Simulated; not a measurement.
# Neighbours in ScB₂, shell by shell

ScB₂ (space group P6/mmm, No. 191), a = 3.100 Å and c = 3.452 Å. Cell and atoms were relaxed with LDA.

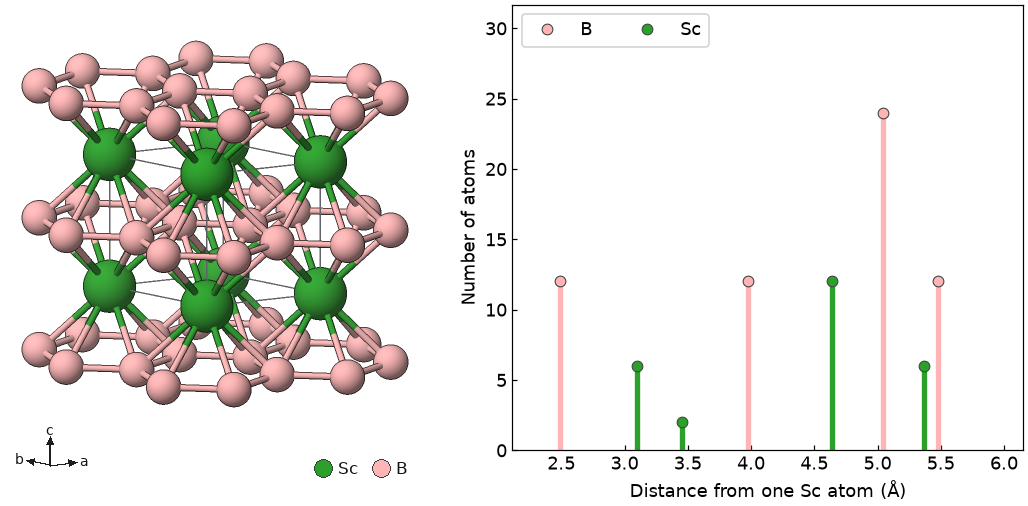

Counting outward from one Sc, the atoms come in shells: 12 B at 2.49 Å, 6 Sc at 3.10 Å, 2 Sc at 3.45 Å and 12 B at 3.97 Å. These are the distances at which a pair distribution function of the crystal peaks. The nearest other Sc atoms lie 3.10 Å away, 1.25 times as far as the first shell.

| distance (Å) | element | atoms |
| --- | --- | --- |
| 2.487 | B | 12 |
| 3.100 | Sc | 6 |
| 3.452 | Sc | 2 |
| 3.974 | B | 12 |
| 4.640 | Sc | 12 |
| 5.041 | B | 24 |
| 5.370 | Sc | 6 |
| 5.479 | B | 12 |

The run (cell relaxation, LDA, ScB2, 3 atoms, k-mesh 12×12×10, cutoff 420 eV) took 6.1 s on 4 threads of Arm Neoverse V1, shared host.
